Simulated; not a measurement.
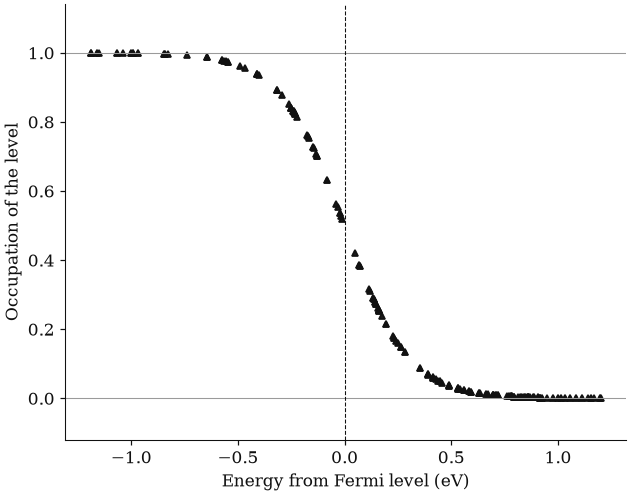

Occupations of the one-electron levels of the k mesh against their energy, from a run on TiCo, space group Pm-3m (No. 221), 4 atoms in the cell, with the program.

Question: Name the smearing function and its width.

Answer: Fermi-Dirac smearing with a width of 0.15 eV. The occupations stay between 0 and 1 and have long exponential tails; the slope at the Fermi level is 1/(4 × width).

The run behind this (4 atoms in its input) took 7.9 s on one thread of Arm Neoverse V1. The host was shared, so the time is rough. The program was a development build.
